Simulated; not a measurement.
# ⁷Li MAS spectrum of paramagnetic LiMnP₂O₇ at two spinning rates

LiMnP₂O₇ in the triclinic space group P1̄. Its Mn ions each carry a spin of 2, and some of their spin density reaches the other nuclei. That density was computed with PBEsol (U = 3.9 eV on Mn), relaxed atoms and all moments parallel, and scaled down to the polarisation that a field gives above the ordering temperature, as S(S + 1)/(T − θ), with θ set to zero, which leaves the size of the shifts rough. The spread of the sidebands comes from the dipole fields of the ions. The spectra are drawn for 7.05 T (116.7 MHz) and 298 K, with lines of a set width; real ones are often much broader and then run together.

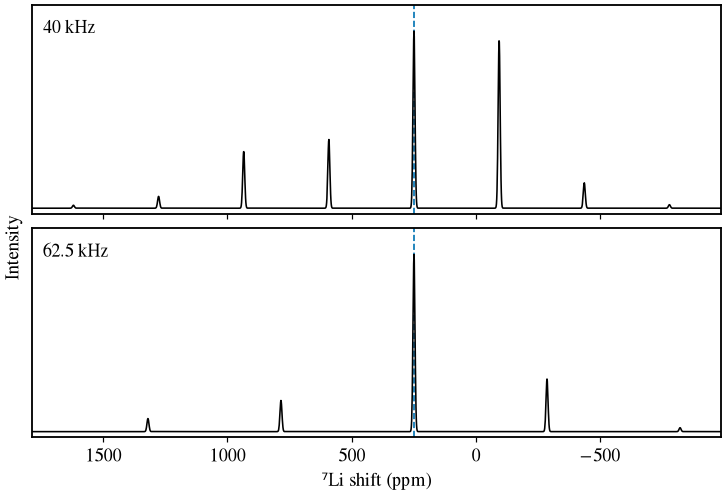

The isotropic line stands at 248 ppm (dashed) in both spectra. All others are sidebands, 343 ppm apart at 40 kHz and 536 ppm at 62.5 kHz, so they move when the rate changes and give themselves away. Faster spinning also leaves fewer of them. Orbital shifts and those from an anisotropic g aren't included. Quadrupolar couplings are left out too. The run says nothing on whether this crystal structure is the stable one.

Cost of the run (SCF and fields at the nuclei, PBEsol+U, spin-polarised, LiMnP2O7, 22 atoms, k-mesh 4×4×4, cutoff 420 eV): 51 s of wall time on 4 threads of Intel Xeon Platinum 8488C (Sapphire Rapids), shared host.
